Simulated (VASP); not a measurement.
```
Sn O
1.0
     4.78800    0.00000   -3.24090
     0.00000    4.86658   -3.24090
     4.78800    4.86658    3.24090
Sn O
6 12
Direct
  0.00000 0.00000 0.50000
  0.66667 0.66667 0.83333
  0.33333 0.33333 0.16667
  0.00000 0.00000 0.00000
  0.66667 0.66667 0.33333
  0.33333 0.33333 0.66667
  0.08756 0.11674 0.20430
  0.75422 0.78341 0.53763
  0.42089 0.45008 0.87097
  0.30158 0.68869 0.49027
  0.96825 0.35535 0.82360
  0.63492 0.02202 0.15694
  0.69842 0.31131 0.50973
  0.36508 0.97798 0.84306
  0.03175 0.64465 0.17640
  0.24578 0.21659 0.46237
  0.91244 0.88326 0.79570
  0.57911 0.54992 0.12903
```

Space group Pnnm; a structure from a database of computed crystals, not necessarily the ambient phase.

These are results of Kohn-Sham DFT of a periodic cell, PBE, VASP PAW PBE potentials, recommended in VASP 6.6.1, not measurements.

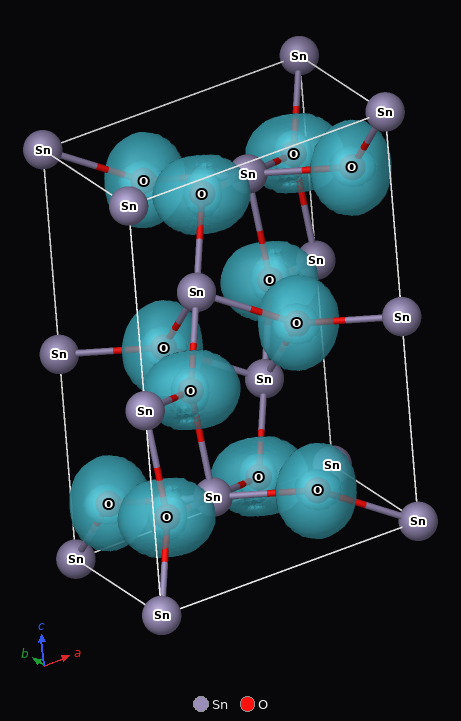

SnO2. Isosurface of the electron localisation function at 0.75 (cyan), seen slightly off an axis. Only the valence region is drawn (cores and ρ < 0.01 e/Å³ removed). Sticks mark near contacts.

In a PAW calculation such maps are meaningful between the atoms, not at the nuclei.

Q: What do the ELF domains correspond to?

A: The ELF exceeds this value in twelve regions wrapped around O (the valence shell of each), counted in one cell of 18 atoms. Any copies at cell faces, edges or corners count once.

Values along the shortest contacts:
Sn–O (2.09 Å): the ELF peaks at about 0.80 in the valence shell of O, 0.6 Å from its nucleus, and drops to about 0.35 between the two atoms.

Q: Does the calculation make it a metal, or give it a gap?

A: It is gapped, with a Kohn–Sham gap of 2.4 eV on the k-point mesh, an upper bound to the gap of this method.

Time and hardware: the PBE single point behind this (18 atoms in its input) took 2.4 min of wall time on one MPI rank of Intel Xeon Platinum 8488C (Sapphire Rapids). The command was `mpirun -np 1 vasp_std > vasp.out`. The host was shared, so the time is rough.
